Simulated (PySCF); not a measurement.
# H, H⁻: ionisation energies and electron affinity and excitation energies in x2c-QZVPPall plus 1 even-tempered diffuse shell per l, part 2 of 3

Each state of hydrogen is computed at each level; their differences give the ionisation energy and electron affinity and excitation energy. How far do the methods differ?

PySCF 2.14.0; x2c-QZVPPall plus 1 even-tempered diffuse shell per l, scalar relativity by spin-free X2C-1e. The scripts are equivalent inputs of a driver's runs.

## (3) H⁻, method by method

**UHF**

File input.py:

```python
from pyscf import gto, scf, dft, mp, cc
import basis_set_exchange as bse
mol = gto.M(atom="H 0 0 0", charge=-1, spin=0, symmetry="D2h",
            basis=gto.basis.parse(bse.get_basis("x2c-QZVPPall", elements=["H"], fmt="nwchem", augment_diffuse=1)),
            nucmod="G")
mf = scf.UHF(mol).sfx2c1e()
mf.irrep_nelec = {'Ag': (1, 1)}
mf.kernel()
```

The program printed:

```text
damping factor = 0
level_shift factor = 0
DIIS = <class 'pyscf.scf.diis.CDIIS'>
diis_start_cycle = 1
diis_space = 10
diis_damp = 0
SCF conv_tol = 1e-09
SCF conv_tol_grad = None
number electrons alpha = 1  beta = 1
cycle= 1 E= -0.487595336732381  delta_E= -6.56e-12  |g|= 4.87e-07  |ddm|= 1.48e-05
converged SCF energy = -0.487595336732381  <S^2> = -2.6645353e-15  2S+1 = 1
```

CPU time 0.14 s on a shared host, the integrals not counted.

The occupied shells:

| shell | electrons | mean orbital energy (eV) | spread (eV) | rms radius (bohr) |
| --- | --- | --- | --- | --- |
| 1s | 2 | -1.207 | 0 | 2.95 |

⟨S²⟩ = 0.000, ⟨L²⟩ = 0.00.

**LDA**

Changes to input.py:

```diff
@@ -5,3 +5,3 @@
             nucmod="G")
-mf = scf.UHF(mol).sfx2c1e()
+mf = dft.UKS(mol, xc="LDA,VWN").sfx2c1e()
 mf.irrep_nelec = {'Ag': (1, 1)}
```

The program printed:

```text
damping factor = 0
level_shift factor = 0
DIIS = <class 'pyscf.scf.diis.CDIIS'>
diis_start_cycle = 1
diis_space = 10
diis_damp = 0
SCF conv_tol = 1e-09
SCF conv_tol_grad = None
number electrons alpha = 1  beta = 1
XC functionals = LDA,VWN
    P. A. M. Dirac.,  Math. Proc. Cambridge Philos. Soc. 26, 376 (1930)
    F. Bloch.,  Z. Phys. 57, 545 (1929)
    S. H. Vosko, L. Wilk, and M. Nusair.,  Can. J. Phys. 58, 1200 (1980)
cycle= 1 E= -0.510024343757113  delta_E= 0.000275  |g|= 0.0303  |ddm|= 0.347
cycle= 2 E= -0.506609761489681  delta_E= 0.00341  |g|= 0.0536  |ddm|= 0.331
cycle= 3 E= -0.511825757076239  delta_E= -0.00522  |g|= 0.00202  |ddm|= 0.186
cycle= 4 E= -0.511835440321985  delta_E= -9.68e-06  |g|= 0.000242  |ddm|= 0.0127
cycle= 5 E= -0.511835534838583  delta_E= -9.45e-08  |g|= 9.63e-06  |ddm|= 0.000596
cycle= 6 E= -0.51183553501047  delta_E= -1.72e-10  |g|= 2.79e-08  |ddm|= 3.26e-05
converged SCF energy = -0.51183553501047  <S^2> = -2.220446e-15  2S+1 = 1
```

It used 0.27 s of CPU time after the integrals (shared host).

At LDA the highest occupied level has a positive energy, so only the finite basis holds that electron; in a density functional this comes from self-interaction and does not mean that the real anion is unbound.

**PBE**

Changes to input.py:

```diff
@@ -5,3 +5,3 @@
             nucmod="G")
-mf = dft.UKS(mol, xc="LDA,VWN").sfx2c1e()
+mf = dft.UKS(mol, xc="PBE").sfx2c1e()
 mf.irrep_nelec = {'Ag': (1, 1)}
```

The program printed:

```text
damping factor = 0
level_shift factor = 0
DIIS = <class 'pyscf.scf.diis.CDIIS'>
diis_start_cycle = 1
diis_space = 10
diis_damp = 0
SCF conv_tol = 1e-09
SCF conv_tol_grad = None
number electrons alpha = 1  beta = 1
XC functionals = PBE
    J. P. Perdew, K. Burke, and M. Ernzerhof.,  Phys. Rev. Lett. 77, 3865 (1996)
    J. P. Perdew, K. Burke, and M. Ernzerhof.,  Phys. Rev. Lett. 78, 1396 (1997)
    J. P. Perdew, K. Burke, and M. Ernzerhof.,  Phys. Rev. Lett. 77, 3865 (1996)
    J. P. Perdew, K. Burke, and M. Ernzerhof.,  Phys. Rev. Lett. 78, 1396 (1997)
cycle= 1 E= -0.524890690097505  delta_E= -0.00145  |g|= 0.00909  |ddm|= 0.238
cycle= 2 E= -0.524574656910582  delta_E= 0.000316  |g|= 0.0158  |ddm|= 0.0955
cycle= 3 E= -0.525031968156512  delta_E= -0.000457  |g|= 0.000418  |ddm|= 0.0656
cycle= 4 E= -0.525032271831571  delta_E= -3.04e-07  |g|= 2.86e-05  |ddm|= 0.00164
cycle= 5 E= -0.525032273266902  delta_E= -1.44e-09  |g|= 6.72e-08  |ddm|= 0.000104
cycle= 6 E= -0.52503227326691  delta_E= -7.77e-15  |g|= 1.85e-09  |ddm|= 2.28e-07
converged SCF energy = -0.52503227326691  <S^2> = -2.220446e-15  2S+1 = 1
```

CPU time 0.58 s on a shared host, the integrals not counted.

At PBE the highest occupied level has a positive energy, so only the finite basis holds that electron; in a density functional this comes from self-interaction and does not mean that the real anion is unbound.

**PBE0**

Changes to input.py:

```diff
@@ -5,3 +5,3 @@
             nucmod="G")
-mf = dft.UKS(mol, xc="PBE").sfx2c1e()
+mf = dft.UKS(mol, xc="PBE0").sfx2c1e()
 mf.irrep_nelec = {'Ag': (1, 1)}
```

The program printed:

```text
damping factor = 0
level_shift factor = 0
DIIS = <class 'pyscf.scf.diis.CDIIS'>
diis_start_cycle = 1
diis_space = 10
diis_damp = 0
SCF conv_tol = 1e-09
SCF conv_tol_grad = None
number electrons alpha = 1  beta = 1
XC functionals = PBE0
    C. Adamo and V. Barone.,  J. Chem. Phys. 110, 6158 (1999)
    M. Ernzerhof and G. E. Scuseria.,  J. Chem. Phys. 110, 5029 (1999)
cycle= 1 E= -0.523299260592967  delta_E= -0.000564  |g|= 0.00228  |ddm|= 0.0907
cycle= 2 E= -0.523311130430392  delta_E= -1.19e-05  |g|= 0.000584  |ddm|= 0.0194
cycle= 3 E= -0.52331143782423  delta_E= -3.07e-07  |g|= 0.000359  |ddm|= 0.00289
cycle= 4 E= -0.523311649579412  delta_E= -2.12e-07  |g|= 4.46e-05  |ddm|= 0.00118
cycle= 5 E= -0.523311652760112  delta_E= -3.18e-09  |g|= 8.05e-07  |ddm|= 0.000145
cycle= 6 E= -0.523311652761489  delta_E= -1.38e-12  |g|= 4.62e-09  |ddm|= 9.64e-06
converged SCF energy = -0.523311652761489  <S^2> = -3.5527137e-15  2S+1 = 1
```

It used 0.69 s of CPU time after the integrals (shared host).

At PBE0 the highest occupied level has a positive energy, so only the finite basis holds that electron; in a density functional this comes from self-interaction and does not mean that the real anion is unbound.

**r2SCAN**

Changes to input.py:

```diff
@@ -5,3 +5,3 @@
             nucmod="G")
-mf = dft.UKS(mol, xc="PBE0").sfx2c1e()
+mf = dft.UKS(mol, xc="R2SCAN").sfx2c1e()
 mf.irrep_nelec = {'Ag': (1, 1)}
```

The program printed:

```text
damping factor = 0
level_shift factor = 0
DIIS = <class 'pyscf.scf.diis.CDIIS'>
diis_start_cycle = 1
diis_space = 10
diis_damp = 0
SCF conv_tol = 1e-09
SCF conv_tol_grad = None
number electrons alpha = 1  beta = 1
XC functionals = R2SCAN
    J. W. Furness, A. D. Kaplan, J. Ning, J. P. Perdew, and J. Sun.,  J. Phys. Chem. Lett. 11, 8208-8215 (2020)
    J. W. Furness, A. D. Kaplan, J. Ning, J. P. Perdew, and J. Sun.,  J. Phys. Chem. Lett. 11, 9248-9248 (2020)
    J. W. Furness, A. D. Kaplan, J. Ning, J. P. Perdew, and J. Sun.,  J. Phys. Chem. Lett. 11, 8208-8215 (2020)
    J. W. Furness, A. D. Kaplan, J. Ning, J. P. Perdew, and J. Sun.,  J. Phys. Chem. Lett. 11, 9248-9248 (2020)
cycle= 1 E= -0.525700612840451  delta_E= -0.000988  |g|= 0.00196  |ddm|= 0.117
cycle= 2 E= -0.525712880974903  delta_E= -1.23e-05  |g|= 0.00205  |ddm|= 0.035
cycle= 3 E= -0.525719560659818  delta_E= -6.68e-06  |g|= 0.000299  |ddm|= 0.006
cycle= 4 E= -0.525719888648309  delta_E= -3.28e-07  |g|= 3.39e-05  |ddm|= 0.00432
cycle= 5 E= -0.525719890892554  delta_E= -2.24e-09  |g|= 1.07e-06  |ddm|= 0.00037
cycle= 6 E= -0.525719890894313  delta_E= -1.76e-12  |g|= 1.76e-08  |ddm|= 7.45e-06
converged SCF energy = -0.525719890894313  <S^2> = -2.6645353e-15  2S+1 = 1
```

CPU time 1.3 s on a shared host, the integrals not counted.

At r2SCAN the highest occupied level has a positive energy, so only the finite basis holds that electron; in a density functional this comes from self-interaction and does not mean that the real anion is unbound.

**wB97M-V**

Changes to input.py:

```diff
@@ -5,3 +5,3 @@
             nucmod="G")
-mf = dft.UKS(mol, xc="R2SCAN").sfx2c1e()
+mf = dft.UKS(mol, xc="WB97M_V").sfx2c1e()
 mf.irrep_nelec = {'Ag': (1, 1)}
```

The program printed:

```text
damping factor = 0
level_shift factor = 0
DIIS = <class 'pyscf.scf.diis.CDIIS'>
diis_start_cycle = 1
diis_space = 10
diis_damp = 0
SCF conv_tol = 1e-09
SCF conv_tol_grad = None
number electrons alpha = 1  beta = 1
XC functionals = WB97M_V
    N. Mardirossian and M. Head-Gordon.,  J. Chem. Phys. 144, 214110 (2016)
NLC functional = WB97M_V
cycle= 1 E= -0.5227683791776  delta_E= -0.00177  |g|= 0.00431  |ddm|= 0.0724
cycle= 2 E= -0.522828522053672  delta_E= -6.01e-05  |g|= 0.00205  |ddm|= 0.0264
cycle= 3 E= -0.522833598152071  delta_E= -5.08e-06  |g|= 0.000513  |ddm|= 0.00661
cycle= 4 E= -0.522834624712415  delta_E= -1.03e-06  |g|= 6.91e-05  |ddm|= 0.00622
cycle= 5 E= -0.522834642558452  delta_E= -1.78e-08  |g|= 4.61e-07  |ddm|= 0.001
cycle= 6 E= -0.522834642558774  delta_E= -3.22e-13  |g|= 1.27e-08  |ddm|= 2.88e-06
converged SCF energy = -0.522834642558774  <S^2> = -3.9968029e-15  2S+1 = 1
```

CPU time 1.5 s on a shared host, the integrals not counted.

**M06**

Changes to input.py:

```diff
@@ -5,3 +5,3 @@
             nucmod="G")
-mf = dft.UKS(mol, xc="WB97M_V").sfx2c1e()
+mf = dft.UKS(mol, xc="M06").sfx2c1e()
 mf.irrep_nelec = {'Ag': (1, 1)}
```

The program printed:

```text
damping factor = 0
level_shift factor = 0
DIIS = <class 'pyscf.scf.diis.CDIIS'>
diis_start_cycle = 1
diis_space = 10
diis_damp = 0
SCF conv_tol = 1e-09
SCF conv_tol_grad = None
number electrons alpha = 1  beta = 1
XC functionals = M06
    Y. Zhao and D. G. Truhlar.,  Theor. Chem. Acc. 120, 215 (2008)
    Y. Zhao and D. G. Truhlar.,  Theor. Chem. Acc. 120, 215 (2008)
cycle= 1 E= -0.523183110368461  delta_E= -0.000795  |g|= 0.0155  |ddm|= 0.0541
cycle= 2 E= -0.523313832197655  delta_E= -0.000131  |g|= 0.00371  |ddm|= 0.0406
cycle= 3 E= -0.523339057941335  delta_E= -2.52e-05  |g|= 0.00156  |ddm|= 0.0239
cycle= 4 E= -0.523347512817882  delta_E= -8.45e-06  |g|= 0.000303  |ddm|= 0.0238
cycle= 5 E= -0.523347642513709  delta_E= -1.3e-07  |g|= 7.06e-05  |ddm|= 0.00155
cycle= 6 E= -0.523347664755369  delta_E= -2.22e-08  |g|= 3.3e-05  |ddm|= 0.00144
cycle= 7 E= -0.523347665873405  delta_E= -1.12e-09  |g|= 3.36e-07  |ddm|= 0.000162
cycle= 8 E= -0.52334766587363  delta_E= -2.25e-13  |g|= 1.9e-07  |ddm|= 1.87e-06
converged SCF energy = -0.52334766587363  <S^2> = -3.1086245e-15  2S+1 = 1
```

It used 1.5 s of CPU time after the integrals (shared host).

At M06 the highest occupied level has a positive energy, so only the finite basis holds that electron; in a density functional this comes from self-interaction and does not mean that the real anion is unbound.

**BHandHLYP**

Changes to input.py:

```diff
@@ -5,3 +5,3 @@
             nucmod="G")
-mf = dft.UKS(mol, xc="M06").sfx2c1e()
+mf = dft.UKS(mol, xc="BHANDHLYP").sfx2c1e()
 mf.irrep_nelec = {'Ag': (1, 1)}
```

The program printed:

```text
damping factor = 0
level_shift factor = 0
DIIS = <class 'pyscf.scf.diis.CDIIS'>
diis_start_cycle = 1
diis_space = 10
diis_damp = 0
SCF conv_tol = 1e-09
SCF conv_tol_grad = None
number electrons alpha = 1  beta = 1
XC functionals = BHANDHLYP
    A. D. Becke.,  J. Chem. Phys. 98, 1372 (1993)
    Defined through Gaussian implementation.
cycle= 1 E= -0.522766607506344  delta_E= -0.000411  |g|= 0.00236  |ddm|= 0.0371
cycle= 2 E= -0.522787287665399  delta_E= -2.07e-05  |g|= 0.00148  |ddm|= 0.0229
cycle= 3 E= -0.522789950408546  delta_E= -2.66e-06  |g|= 0.000256  |ddm|= 0.00184
cycle= 4 E= -0.522790075568353  delta_E= -1.25e-07  |g|= 1.55e-05  |ddm|= 0.00203
cycle= 5 E= -0.522790076145917  delta_E= -5.78e-10  |g|= 3.23e-07  |ddm|= 0.000172
converged SCF energy = -0.522790076145917  <S^2> = -1.7763568e-15  2S+1 = 1
```

It used 0.54 s of CPU time after the integrals (shared host).

At BHandHLYP the highest occupied level has a positive energy, so only the finite basis holds that electron; in a density functional this comes from self-interaction and does not mean that the real anion is unbound.

**r2SCAN0**

Changes to input.py:

```diff
@@ -5,3 +5,3 @@
             nucmod="G")
-mf = dft.UKS(mol, xc="BHANDHLYP").sfx2c1e()
+mf = dft.UKS(mol, xc="HYB_MGGA_XC_R2SCAN0").sfx2c1e()
 mf.irrep_nelec = {'Ag': (1, 1)}
```

The program printed:

```text
damping factor = 0
level_shift factor = 0
DIIS = <class 'pyscf.scf.diis.CDIIS'>
diis_start_cycle = 1
diis_space = 10
diis_damp = 0
SCF conv_tol = 1e-09
SCF conv_tol_grad = None
number electrons alpha = 1  beta = 1
XC functionals = HYB_MGGA_XC_R2SCAN0
    M. Bursch, H. Neugebauer, S. Ehlert, and S. Grimme.,  J. Chem. Phys. 156, 134105 (2022)
cycle= 1 E= -0.523612223488333  delta_E= -0.000464  |g|= 0.00214  |ddm|= 0.061
cycle= 2 E= -0.523630148718908  delta_E= -1.79e-05  |g|= 0.00194  |ddm|= 0.0293
cycle= 3 E= -0.523635412560547  delta_E= -5.26e-06  |g|= 0.00034  |ddm|= 0.00308
cycle= 4 E= -0.52363567364498  delta_E= -2.61e-07  |g|= 2.36e-05  |ddm|= 0.00332
cycle= 5 E= -0.523635674997349  delta_E= -1.35e-09  |g|= 6.87e-07  |ddm|= 0.000298
cycle= 6 E= -0.52363567499843  delta_E= -1.08e-12  |g|= 1.82e-08  |ddm|= 9.37e-06
converged SCF energy = -0.52363567499843  <S^2> = -2.220446e-15  2S+1 = 1
```

It used 1.1 s of CPU time after the integrals (shared host).

At r2SCAN0 the highest occupied level has a positive energy, so only the finite basis holds that electron; in a density functional this comes from self-interaction and does not mean that the real anion is unbound.

## (4) H⁻, continued

**MP2 (valence)**

input.py: that of step 3 with these lines changed.

```diff
@@ -5,4 +5,5 @@
             nucmod="G")
-mf = dft.UKS(mol, xc="HYB_MGGA_XC_R2SCAN0").sfx2c1e()
+mf = scf.UHF(mol).sfx2c1e()
 mf.irrep_nelec = {'Ag': (1, 1)}
 mf.kernel()
+mp.UMP2(mf, frozen=0).kernel()
```

This step left no log, only its results.

It used 0.02 s of CPU time after the integrals (shared host).

With 2 electrons correlated, the MP2 correlation energy is -0.02869 hartree (0.00000 same spin, -0.02869 opposite spin); the SCS form gives -0.03443. Largest pairs of shells: 1s-1s -0.0287.

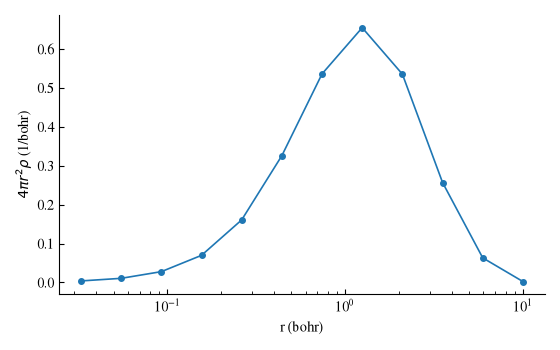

Radial density 4πr²ρ of H⁻ at UHF, at 12 stored radii joined by straight lines.

(Continued in part 3 of 3.)
